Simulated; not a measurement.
**Fe: field-gradient calculation**

- system: Fe (P-1, 1 atom in the cell)
- method: DFT, PBE, PAW with the program's default frozen-core files, scalar-relativistic, spin-polarised

The structure derives from a Materials Project entry. It belongs to a series of runs on one base structure; here: equal xy, yz and zx shear strains of +2 %, PAW files. Figures and captions count atoms from 1; the log counts them from 0 in places.

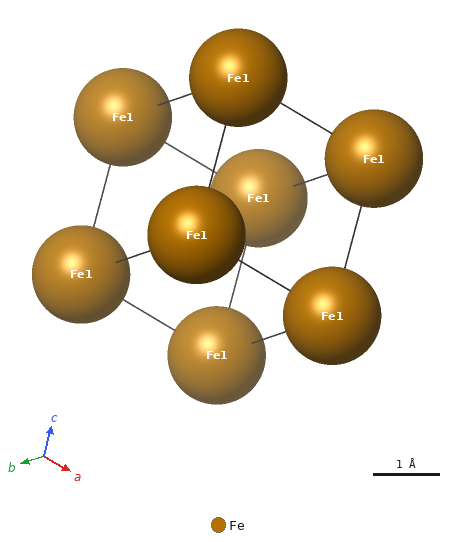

Fig. 1: The structure as given in the input (spheres-only view of the reduced cell, seen at an oblique angle; atoms are numbered from 1 in the order of the input).

### Input file
```yaml
crystal:
  lattice:
    - [0.0390684485, 1.9613907422, 1.9845225592]
    - [1.5180907615, 0.0346354487, 1.9800895594]
    - [1.5178571068, 1.9567240877, 0.034401794]
  atoms:
    - { symbol: Fe, position: [0.0, 0.0, 0.0], spin: 3.0 }
magnetization:
  spin_polarized: true
kpoints:
  mp_grid: { grid: [16, 16, 16] }
scf:
  occupations: { method: fermi_dirac, width: 0.05 }
hamiltonian:
  xc: pbe
  pseudopotentials: { kind: paw }
output:
  forces: true
  stress: true
  eigenvalues: true
  efg: { contact_densities: true }
  write_density: true
  write_potential: true
  elf: true
  volumetric_format: npy
```

Run on 1 thread of Intel Xeon (Granite Rapids), 64 GiB of memory available, shared host.

Launched with:
```bash
dft run input.yaml --threads 1 --pin off --max-ram 3072MiB --backend cpu --events-out ev --progress --plain --runs-dir out
```

### The program's output
```
Engine: dft, x86_64-unknown-linux-gnu
Pseudopotentials: kind: paw
Pseudopotential: Fe, paw, valence charge 16, recommended cutoff 420 eV (normal), Fe.paw
Functional definition: PBE
  parameter kappa = 0.804
  parameter beta = 0.06672455060314922
  exchange = pbe_x(kappa = kappa, mu = beta*pi^2/3)
  correlation = pbe_c(beta = beta)
Crystal: 1 atoms, lattice volume = 11.432 Å³
Basis set: ecut = 420 eV, 223 PW (Γ), exchange–correlation on 40×36×36 points (8 copies of the dense FFT grid, shifted against one another)
Bands: 14, of which v1, the nominal top of the filled ones, is band 8 counted from 1 (7 counted from 0)
Symmetry: 2 space group operations
Space group: P-1 (ITA 2), of the structure as read, at distance tolerance 2.3e-5 Å
Magnetic group: BNS 2.4 (UNI 4), of the structure as read, at distance tolerance 2.3e-5 Å
k-points: 2052 of 4096
Non-local potential: Fe, projectors of the file, l = 0: 3, l = 1: 2, l = 2: 3, l = 3: 1
PAW form: soft (Blöchl's): semilocal exchange-correlation on the pseudo side does not see the compensation charge
PAW one-centre angular grid: Fe, 590 points (default); XC on 64 Gauss nodes
Initial density: superposition of atomic densities (chi_scale 0.1, normalization cell)
Starting moments: Σ|m| = 3 μB on 1 of 1 site
Initial wavefunctions: pseudopotential atomic-orbital guess
Functional: x = pbe(κ = 0.804, μ = 0.2195149727645171), c = pbe(β = 0.06672455060314922)
SCF iter   1: F=—  HF=-4480.606350 eV  |F-HF|=—  |Δ(HF+E_count)|=         —  Δρ=1.36e-1 (↑1.36e-1 ↓4.87e-2)  dr2=1.62e0  dr2_m=5.36e-1  M=2.123 μB ∫|m|=2.155 μB  β_m=0.30  ethr=3.10e-3  ⟨swp⟩=4.9  Hψ=276571  notcnv=0
Mixer restart at iter 1: flushing history
preconditioner: auto → none  [metal: Δε(μ)=0.001 eV  Ē_g=14.402 eV  σ=0.050 eV  W_gap=0.01  n_scr=0 (ndim 8)  ℏωp=31.1 eV  f_vac=0.000  D(μ)=1.11/eV (n_scr^D=12)]
SCF iter   2: F=—  HF=-4479.859676 eV  |F-HF|=—  |Δ(HF+E_count)|=   7.47e-1  Δρ=3.12e-2 (↑2.19e-2 ↓3.12e-2)  dr2=4.66e-2  dr2_m=5.17e-2  M=2.318 μB ∫|m|=2.378 μB  β_m=0.29  ethr=3.10e-3  ⟨swp⟩=3.2  Hψ=144295  notcnv=0  defer=3913
SCF iter   3: F=—  HF=-4480.101898 eV  |F-HF|=—  |Δ(HF+E_count)|=   2.42e-1  Δρ=2.41e-2 (↑1.87e-2 ↓2.41e-2)  dr2=3.36e-3  dr2_m=4.57e-2  M=2.263 μB ∫|m|=2.332 μB  β_m=0.60  ethr=2.91e-4  ⟨swp⟩=3.3  Hψ=120705  notcnv=0  defer=3984
SCF iter   4: F=—  HF=-4480.438373 eV  |F-HF|=—  |Δ(HF+E_count)|=   3.36e-1  Δρ=5.18e-3 (↑5.18e-3 ↓4.86e-3)  dr2=5.75e-3  dr2_m=8.97e-4  M=2.228 μB ∫|m|=2.330 μB  β_m=0.71  ethr=2.10e-5  ⟨swp⟩=2.8  Hψ=122422  notcnv=0  defer=3986
SCF iter   5: F=—  HF=-4480.462874 eV  |F-HF|=—  |Δ(HF+E_count)|=   2.45e-2  Δρ=4.17e-3 (↑4.17e-3 ↓2.12e-3)  dr2=3.11e-3  dr2_m=1.51e-4  M=2.222 μB ∫|m|=2.331 μB  β_m=0.80  ethr=2.10e-5  ⟨swp⟩=2.4  Hψ=110068  notcnv=0  defer=3976
SCF iter   6: F=—  HF=-4480.464865 eV  |F-HF|=—  |Δ(HF+E_count)|=   1.99e-3  Δρ=1.94e-4 (↑1.49e-4 ↓1.94e-4)  dr2=1.59e-6  dr2_m=2.48e-6  M=2.211 μB ∫|m|=2.324 μB  β_m=0.90  ethr=1.94e-5  ⟨swp⟩=2.3  Hψ=95896  notcnv=0  defer=4034
SCF iter   7: F=—  HF=-4480.464873 eV  |F-HF|=—  |Δ(HF+E_count)|=   7.87e-6  Δρ=3.20e-5 (↑3.20e-5 ↓2.66e-5)  dr2=1.79e-8  dr2_m=7.08e-8  M=2.211 μB ∫|m|=2.324 μB  β_m=0.95  ethr=9.96e-9  ⟨swp⟩=2.1  Hψ=92952  notcnv=0  defer=4032
SCF iter   8: F=—  HF=-4480.464873 eV  |F-HF|=—  |Δ(HF+E_count)|=   1.70e-7  Δρ=1.54e-5 (↑1.54e-5 ↓1.28e-5)  dr2=6.37e-8  dr2_m=1.19e-9  M=2.211 μB ∫|m|=2.324 μB  β_m=0.95  ethr=1.12e-10  ⟨swp⟩=2.2  Hψ=88313  notcnv=0  defer=4032
SCF iter   9: F=-4480.464873 eV  HF=-4480.464873 eV  |F-HF|=1.18e-9  |Δ(HF+E_count)|=  7.42e-10  Δρ=3.15e-6 (↑1.27e-6 ↓3.15e-6)  dr2=1.58e-9  dr2_m=1.38e-10  M=2.211 μB ∫|m|=2.324 μB  ethr=1.12e-10  ⟨swp⟩=7.7  Hψ=314782  notcnv=0
SCF 1 converged in 9 iterations: F = -4480.464873 eV  dr2 = 1.58e-9
  greatest PAW one-centre occupation: 1.001 electrons in one spin orbital (limit 2), on the Fe atom at site 0 (counted from 0), in its partial waves of l = 1
```

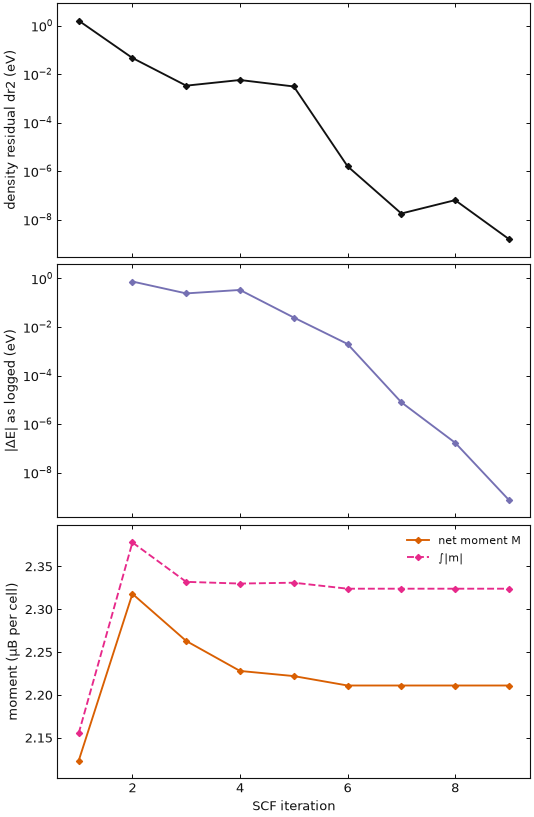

Fig. 2: Convergence of the self-consistent field: density residual dr2, size of the energy change and magnetic moment against the SCF iteration. The residual comes down, with one marked jump up, by a factor of about 4, at step 8. The net moment goes from 2.1 to 2.2 μB per cell.

```
SCF converged after 9 iterations
Magnetization: 2.2106 μB (9.1053 up, 6.8947 down)
Absolute magnetization: 2.3241 μB (∫|ρ↑−ρ↓|, with the PAW one-centre terms)
Spin contamination: 0.0372 ħ² per cell (⟨S²⟩ above its minimum at these occupations)
Per-site moments (μB) at R_I (Å): [(2.252603083399568, 1.0019515985684468)]
Free energy (F): -4480.464873 eV
Harris-Foulkes:  -4480.464873 eV  (|F-HF|=1.18e-9)
Internal energy: -4480.455894 eV  (E = F + TS)
E sigma→0 (E₀):  -4480.460384 eV
Entropy (-TS):   -0.008978 eV (-8.978 meV/atom)
Fermi energy:    18.421304 eV
--- Per-component energies (eV) ---
  E_band       = -213.562057
  E_kinetic    = 350.368055
  E_local      = -2072.822249  (includes V_loc(G=0)·N_el)
  E_nonlocal   = 218.590133
  E_hartree    = 870.491919
  E_xc         = -117.862714
  E_vxc        = -151.769461  (∫ρ·V_xc dr)
  E_paw        = -1366.350231  (= ΣΔE_a)
  E_vpaw       = -298.915582  (= ΣTr[D̂ρ^β])
  E_aug_tail   = 0.000876  (compensation charges beyond the density's cutoff)
  E_ewald      = -2362.871683
  E_smearing   = -0.008978  (= −TS)
  E_closure    = 0.000000  (closes the sum)
  Σ components = -4480.464873   (vs F -4480.464873, Δ=0.00e0)
--- Forces (eV/Å), atoms counted from 1 ---
  atom   1  Fe     0.00000000     0.00000000     0.00000000
  max |Σ_I F_I| component: 0.00e0 eV/Å
--- Stress (GPa, compression-positive) ---
       -5.467763      -2.049663      -1.750332
       -2.049659       3.525758      -1.712528
       -1.750332      -1.712525       1.748413
  P = ⅓ Tr σ = -0.0645 GPa (-0.645 kbar)
--- PAW observables at the nuclei: V_zz in 10²¹ V/m², potentials from the cell's mean, atoms counted from 1 ---
  atom   1  Fe V_zz =    +0.716724   η = 0.8026   by run symmetry: allowed
            electrostatic potential = -3212.893522 V   contact ρ = 100579.115398 e/Å³   contact ρ_s (e/Å³): all electrons -3.772343, valence +1.786637
--- Band table (eV; the first three rows and the last of 4104) ---
  k-point 0 ↑: bands = ["-69.6786", "-35.5027", "-35.4727", "-35.4559", "9.8952", "15.9186", "16.0535", "16.4035", "17.0811", "17.4764", "41.4734", "43.0260", "43.5642", "47.4149"]
  k-point 1 ↑: bands = ["-69.6757", "-35.5075", "-35.4854", "-35.4591", "10.0551", "15.9318", "16.0664", "16.4154", "17.0647", "17.4523", "41.0583", "42.7727", "42.9476", "46.9802"]
  k-point 2 ↑: bands = ["-69.6673", "-35.5369", "-35.5105", "-35.4636", "10.5222", "15.9054", "16.0588", "16.5448", "17.0320", "17.4042", "39.3146", "41.6052", "42.7064", "46.2132"]
  k-point 2051 ↓: bands = ["-66.9418", "-33.2740", "-32.9639", "-32.8624", "14.6744", "17.0013", "18.4132", "19.6431", "20.4356", "20.9890", "26.4304", "37.3972", "40.4033", "43.2490"]
```

### File rho_z.tsv
```
# z_ang	rho[e/angstrom^3]	rho_spin[e/angstrom^3]
# format = dft-planar-average/11
# lattice	0.039068448	1.961390742	1.984522559
# lattice	1.518090762	0.034635449	1.980089559
# lattice	1.517857107	1.956724088	0.034401794
# sites	1
# site	26	0.000000000	0.000000000	0.000000000
0.000000	3.401025e0	5.212456e-1
0.137592	3.162539e0	4.845047e-1
0.275184	2.559643e0	3.899985e-1
0.412777	1.839570e0	2.742010e-1
0.550369	1.212744e0	1.705633e-1
0.687961	7.682779e-1	9.410622e-2
0.825553	5.032556e-1	4.499496e-2
0.963145	3.730500e-1	1.737335e-2
1.100738	3.220354e-1	4.012742e-3
1.238330	3.095090e-1	1.417905e-5
1.375922	3.220354e-1	4.012742e-3
1.513514	3.730500e-1	1.737335e-2
1.651106	5.032556e-1	4.499496e-2
1.788699	7.682779e-1	9.410622e-2
1.926291	1.212744e0	1.705633e-1
2.063883	1.839570e0	2.742010e-1
2.201475	2.559643e0	3.899985e-1
2.339067	3.162539e0	4.845047e-1
```

### File v_z.tsv
```
# z_ang	v_es[eV]	v_tot_up[eV]	v_tot_dn[eV]
# format = dft-planar-average/11
# xc	pbe
# density_cutoff_ev	1680
# datasets	Fe=:simpson_from_first_knot:soft
# lattice	0.039068448	1.961390742	1.984522559
# lattice	1.518090762	0.034635449	1.980089559
# lattice	1.517857107	1.956724088	0.034401794
# sites	1
# site	26	0.000000000	0.000000000	0.000000000
0.000000	1.549905e-1	-1.529938e1	-1.482388e1
0.137592	5.961158e-1	-1.471341e1	-1.423333e1
0.275184	1.895681e0	-1.299865e1	-1.250574e1
0.412777	3.979388e0	-1.028153e1	-9.782790e0
0.550369	6.692915e0	-6.790152e0	-6.323256e0
0.687961	9.762953e0	-2.878367e0	-2.512296e0
0.825553	1.278606e1	9.605307e-1	1.136710e0
0.963145	1.529519e1	4.139055e0	4.067735e0
1.100738	1.688674e1	6.145229e0	5.864556e0
1.238330	1.740777e1	6.800307e0	6.439290e0
1.375922	1.688674e1	6.145229e0	5.864556e0
1.513514	1.529519e1	4.139055e0	4.067735e0
1.651106	1.278606e1	9.605307e-1	1.136710e0
1.788699	9.762953e0	-2.878367e0	-2.512296e0
1.926291	6.692915e0	-6.790152e0	-6.323256e0
2.063883	3.979388e0	-1.028153e1	-9.782790e0
2.201475	1.895681e0	-1.299865e1	-1.250574e1
2.339067	5.961158e-1	-1.471341e1	-1.423333e1
```

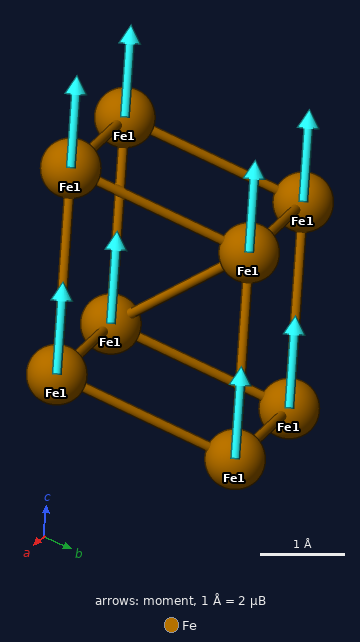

Fig. 3: Magnetic moments of the sites as teal arrows (ball-and-stick view of the reduced cell, seen slightly off an axis; atoms are numbered from 1 in the order of the input); small moments hardly show. The run is collinear, so the axis drawn is arbitrary. Site moments: Fe1 (2.25 μB). They are counted near the atoms and needn't add up to the moment of the cell.

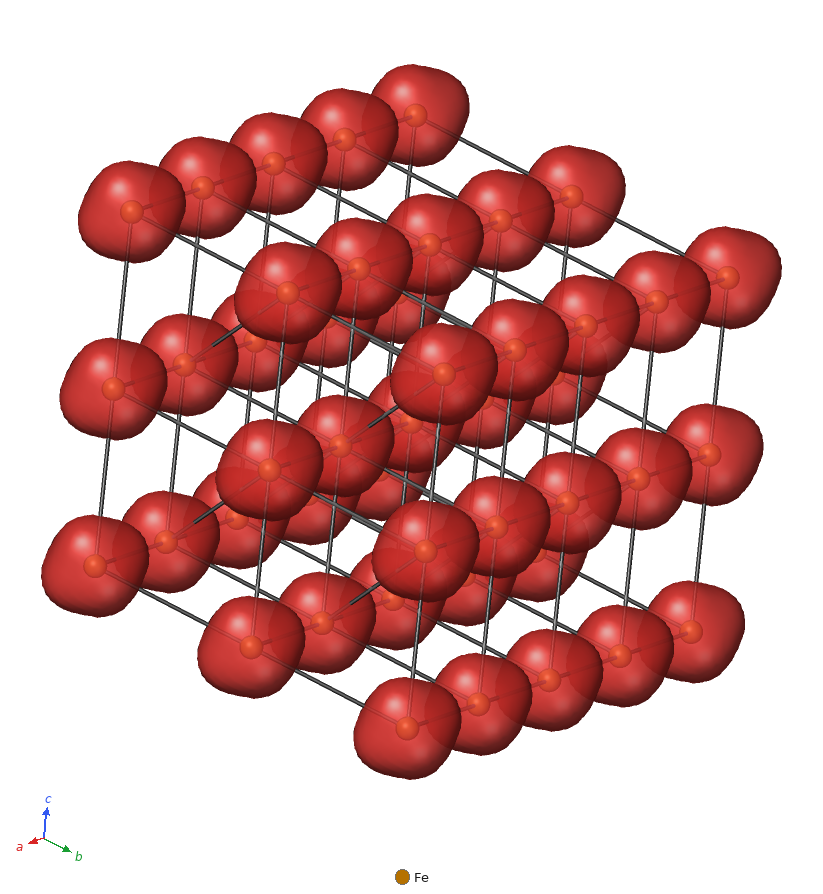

Fig. 4: Isosurface of the magnetisation density (up minus down) at +0.3 e/Å³ (red), seen slightly off an axis. Sticks mark near contacts. The outline is the cell set on symmetry axes. The cell of the calculation (1 atoms) carries 2.2 μB net. The fields are those of the smooth PAW valence density.

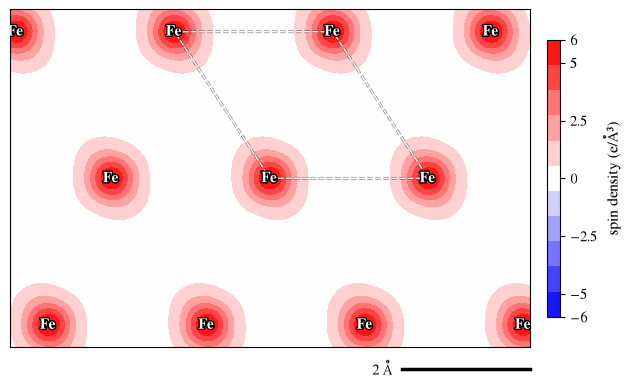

Fig. 5: Magnetisation density (up minus down) on the (11̄0) plane of the conventional cell. Atoms in the plane: Fe. The cell of the calculation (1 atoms) carries 2.2 μB net.

### Key numbers

```tsv
quantity	value
outcome	converged
space group (tolerance 0.01 Å)	P-1 (2)
electrons treated	16
free energy	−4480.4649 eV
Fermi energy	18.421 eV
net moment of the cell	2.21 μB
integrated absolute moment	2.32 μB
pressure	−0.06 GPa
field gradient V_zz (10²¹ V/m²)	Fe 0.72
largest force (length of the vector)	under 0.001 eV/Å
wall time	49 s
peak memory	0.9 GiB
```
